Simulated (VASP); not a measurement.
# Vibrational modes of TiS₃

TiS₃, monoclinic, space group P2₁/m (No. 11). Drawn are three of the zone-centre modes. The arrows give direction and relative size of each atom's displacement. Modes computed with PBEsol in VASP (4 × 6 × 4 k-points), at the computed lattice constants.

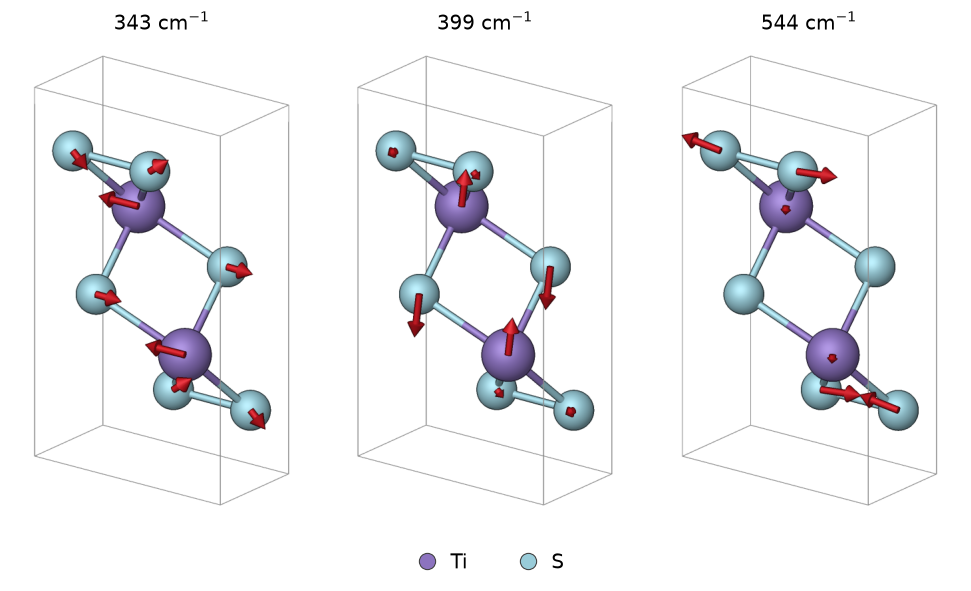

- The mode at 343 cm⁻¹: Ti has 59 % of the kinetic energy.
- The mode at 399 cm⁻¹: Ti has 50 % of the kinetic energy.
- The mode at 544 cm⁻¹: S has 97 % of the kinetic energy.

Its layers are held together partly by dispersion forces, which PBEsol leaves out, so spacings and soft modes between them are uncertain.

Measured cost: 6.1 min on 8 MPI ranks of AMD EPYC 9R45 (Zen 5), shared host (VASP, finite displacements, PBEsol, TiS3, 8 atoms, k-mesh 4×6×4, cutoff 450 eV).
